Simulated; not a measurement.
**Run report: Ir, single-point calculation**

Ir (Fm-3m, 2 atoms in the cell), computed with DFT PBE, scalar-relativistic, plane waves, PAW, PAW set soft_1, no spin polarisation.

The structure derives from an entry of the Crystallography Open Database.

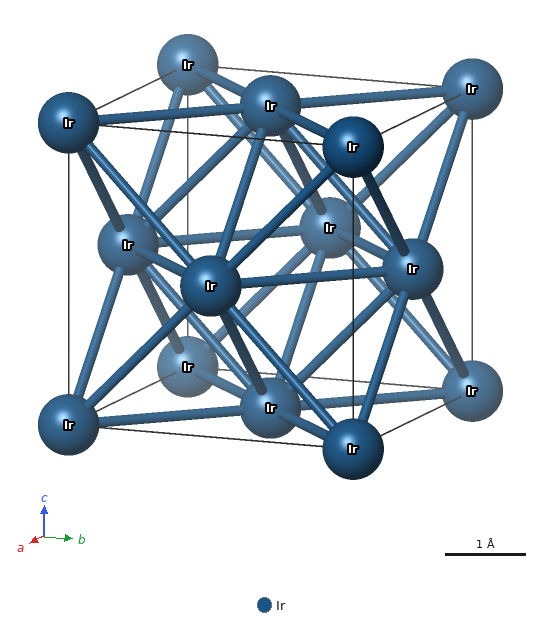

Fig. 1: The structure (ball-and-stick view of the cell 2 times as large as that of the calculation, set on its symmetry axes, seen slightly off an axis). Near neighbours in the crystal (not all of them lie inside the picture): Ir has 12 Ir at 2.74 Å.

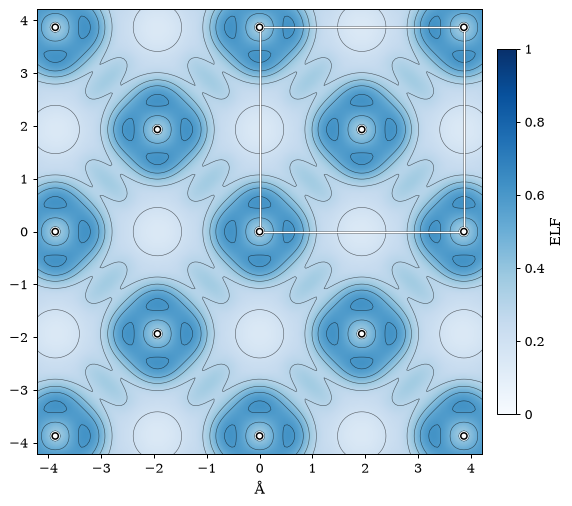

Fig. 2: Electron localisation function on the (010) plane of the conventional cell. Circles mark the nuclei in the plane (Ir). The strong features right at Ir lie inside the PAW spheres (semicore, d or f shells) and say nothing about bonding. In a PAW calculation such maps are meaningful between the atoms, not at the nuclei.

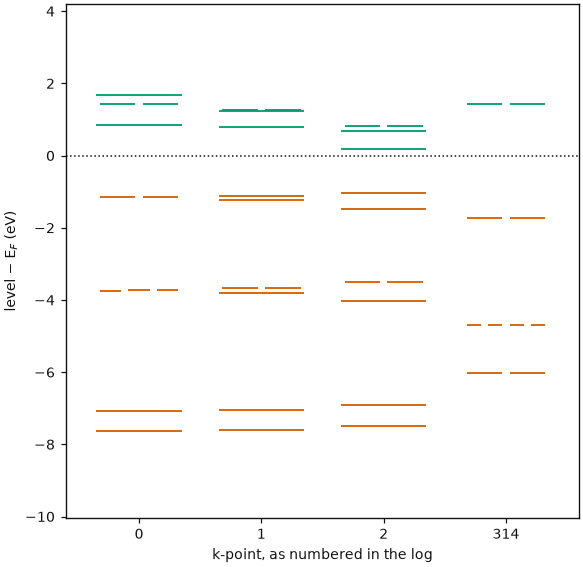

Fig. 3: Kohn–Sham levels near the Fermi level (dotted) at the few k-points that the log prints; levels within 0.02 eV of each other stand side by side. The system is metallic on the full mesh.

These pictures come from the run below.

The input:
```yaml
crystal:
  lattice:
    - [0.0, -1.9351816027, -1.9351816027]
    - [0.0, 1.9351816027, -1.9351816027]
    - [3.8703632054, 0.0, 0.0]
  atoms:
    - { symbol: Ir, position: [0.5, 0.5, 0.5] }
    - { symbol: Ir, position: [0.0, 0.0, 0.0] }
basis:
  ecutwfc: 420
kpoints:
  mp_grid: { grid: [16, 16, 12] }
hamiltonian:
  xc: pbe
  pseudopotentials: { kind: paw, paw: { folder: soft_1 } }
scf:
  occupations: { method: gaussian, width: 0.15 }
output:
  forces: true
  stress: true
  eigenvalues: true
  write_density: true
  write_potential: true
  elf: true
  volumetric_format: npy
```

Command:
```bash
dft run input.yaml --threads 2 --pin off --max-ram 4096MiB --backend cpu --events-out ev --progress --plain --runs-dir out
```

Output:
```
Engine: dft, aarch64-unknown-linux-gnu
Pseudopotentials: kind: paw
Pseudopotential: Ir, paw, valence charge 17, recommended cutoff 420 eV (normal), [file]
Functional definition: PBE
  parameter kappa = 0.804
  parameter beta = 0.06672455060314922
  exchange = pbe_x(kappa = kappa, mu = beta*pi^2/3)
  correlation = pbe_c(beta = beta)
Crystal: 2 atoms, lattice volume = 28.988 Å³
Basis set: ecut = 420 eV, 569 PW (Γ), exchange–correlation on 40×40×54 points (8 copies of the dense FFT grid, shifted against one another)
Bands: 21, of which v1, the nominal top of the filled ones, is band 17 counted from 1 (16 counted from 0)
Symmetry: 32 space group operations
Space group: Fm-3m (ITA 225), of the structure as read, at distance tolerance 3.1e-5 Å
k-points: 315 of 3072
Non-local potential: Ir, projectors of the file, l = 0: 3, l = 1: 2, l = 2: 2, l = 3: 1
PAW form: soft (Blöchl's): semilocal exchange-correlation on the pseudo side does not see the compensation charge
PAW one-centre angular grid: Ir, 590 points (default); XC on 64 Gauss nodes
Initial density: superposition of atomic densities (chi_scale 0.1, normalization cell)
Initial wavefunctions: pseudopotential atomic-orbital guess
Functional: x = pbe(κ = 0.804, μ = 0.2195149727645171), c = pbe(β = 0.06672455060314922)
SCF iter   1: F=—  HF=-23873.826306 eV  |F-HF|=—  |Δ(HF+E_count)|=         —  Δρ=4.84e-2  dr2=4.98e-1  ethr=3.10e-3  ⟨swp⟩=4.4  Hψ=25186  notcnv=0
preconditioner: auto → none  [metal: Δε(μ)=0.024 eV  Ē_g=7.894 eV  σ=0.150 eV  W_gap=0.09  n_scr=6 (ndim 8)  ℏωp=29.3 eV  f_vac=0.000  D(μ)=2.04/eV (n_scr^D=20)  sad-step TF]
SCF iter   2: F=—  HF=-23873.720445 eV  |F-HF|=—  |Δ(HF+E_count)|=   1.06e-1  Δρ=2.78e-2  dr2=1.66e-1  ethr=1.46e-3  ⟨swp⟩=2.0  Hψ=10143  notcnv=0  defer=30
SCF iter   3: F=—  HF=-23873.672475 eV  |F-HF|=—  |Δ(HF+E_count)|=   4.80e-2  Δρ=1.82e-3  dr2=3.39e-4  ethr=4.89e-4  ⟨swp⟩=2.0  Hψ=10431  notcnv=0  defer=30
SCF iter   4: F=—  HF=-23873.672755 eV  |F-HF|=—  |Δ(HF+E_count)|=   2.80e-4  Δρ=1.87e-4  dr2=8.51e-6  ethr=9.97e-7  ⟨swp⟩=2.5  Hψ=12004  notcnv=0  defer=30
SCF iter   5: F=—  HF=-23873.672753 eV  |F-HF|=—  |Δ(HF+E_count)|=   1.75e-6  Δρ=1.38e-5  dr2=2.43e-8  ethr=2.50e-8  ⟨swp⟩=2.4  Hψ=10489  notcnv=0  defer=31
SCF iter   6: F=-23873.672753 eV  HF=-23873.672753 eV  |F-HF|=5.42e-10  |Δ(HF+E_count)|=   4.53e-9  Δρ=2.80e-6  dr2=1.09e-9  ethr=7.16e-11  ⟨swp⟩=6.0  Hψ=37785  notcnv=0
SCF 1 converged in 6 iterations: F = -23873.672753 eV  dr2 = 1.09e-9
  greatest PAW one-centre occupation: 1.000 electrons in one spin orbital (limit 2), on the Ir atom at site 1 (counted from 0), in its partial waves of l = 0
SCF converged after 6 iterations
Free energy (F): -23873.672753 eV
Harris-Foulkes:  -23873.672753 eV  (|F-HF|=5.42e-10)
Internal energy: -23873.649337 eV  (E = F + TS)
E sigma→0 (E₀):  -23873.661045 eV
Entropy (-TS):   -0.023417 eV (-11.708 meV/atom)
Fermi energy:    25.015558 eV
--- Per-component energies (eV) ---
  E_band       = -188.479663
  E_kinetic    = 1078.928780
  E_local      = -2250.766317  (includes V_loc(G=0)·N_el)
  E_nonlocal   = 379.496585
  E_hartree    = 838.926730
  E_xc         = -460.350210
  E_vxc        = -513.214841  (∫ρ·V_xc dr)
  E_paw        = -18530.143571  (= ΣΔE_a)
  E_vpaw       = -560.779235  (= ΣTr[D̂ρ^β])
  E_aug_tail   = 0.000720  (compensation charges beyond the density's cutoff)
  E_ewald      = -4929.742054
  E_smearing   = -0.023417  (= −TS)
  E_closure    = -0.000000  (closes the sum)
  Σ components = -23873.672753   (vs F -23873.672753, Δ=0.00e0)
--- Forces (eV/Å), atoms counted from 1 ---
  atom   1  Ir     0.00000000     0.00000000    -0.00000000
  atom   2  Ir     0.00000000     0.00000000    -0.00000000
  max |Σ_I F_I| component: 7.69e-30 eV/Å
--- Stress (GPa, compression-positive) ---
        0.028507      -0.000000       0.000000
       -0.000000       0.168363       0.000000
        0.000000       0.000000       0.168363
  P = ⅓ Tr σ = 0.1217 GPa (1.217 kbar)
--- Band table (eV; the first three rows and the last of 315) ---
  k-point 0: bands = ["-67.8358", "-67.7578", "-24.9619", "-24.5496", "-24.5496", "-24.2803", "-24.2803", "-24.2781", "14.1514", "17.3768", "17.9371", "21.2782", "21.2799", "21.2799", "23.8717", "23.8735", "25.8619", "26.4549", "26.4549", "26.7024", "35.2217"]
  k-point 1: bands = ["-67.8344", "-67.7591", "-24.9510", "-24.5451", "-24.5451", "-24.2905", "-24.2850", "-24.2850", "14.2530", "17.4197", "17.9810", "21.2005", "21.3360", "21.3360", "23.7847", "23.9012", "25.8225", "26.2562", "26.2888", "26.2888", "35.8061"]
  k-point 2: bands = ["-67.8305", "-67.7630", "-24.9190", "-24.5318", "-24.5318", "-24.3270", "-24.2986", "-24.2986", "14.5528", "17.5346", "18.1113", "20.9794", "21.5038", "21.5038", "23.5311", "23.9885", "25.2045", "25.7082", "25.8425", "25.8425", "37.2758"]
  k-point 314: bands = ["-67.7577", "-67.7577", "-24.7595", "-24.7595", "-24.7595", "-24.7595", "-24.5542", "-24.5542", "18.9814", "18.9814", "20.3146", "20.3146", "20.3146", "20.3146", "23.2900", "23.2900", "26.4586", "26.4586", "32.9549", "32.9549", "33.8838"]
```

Results in brief:

| quantity | value |
| --- | --- |
| outcome | converged |
| space group (tolerance 0.01 Å) | Fm-3m (225) |
| electrons treated | 34 |
| free energy | −23873.6728 eV |
| Fermi energy | 25.016 eV |
| gap on the k-point mesh | none (metallic) |
| pressure | 0.12 GPa |
| largest force (length of the vector) | under 0.001 eV/Å |
| hardware | 2 threads of Arm Neoverse N1, 98 GiB of memory available, shared host |
| wall time | 9.9 s (CPU time 19 s) |
| peak memory | 0.41 GiB |

Spin–orbit coupling is left out, which matters for Ir.
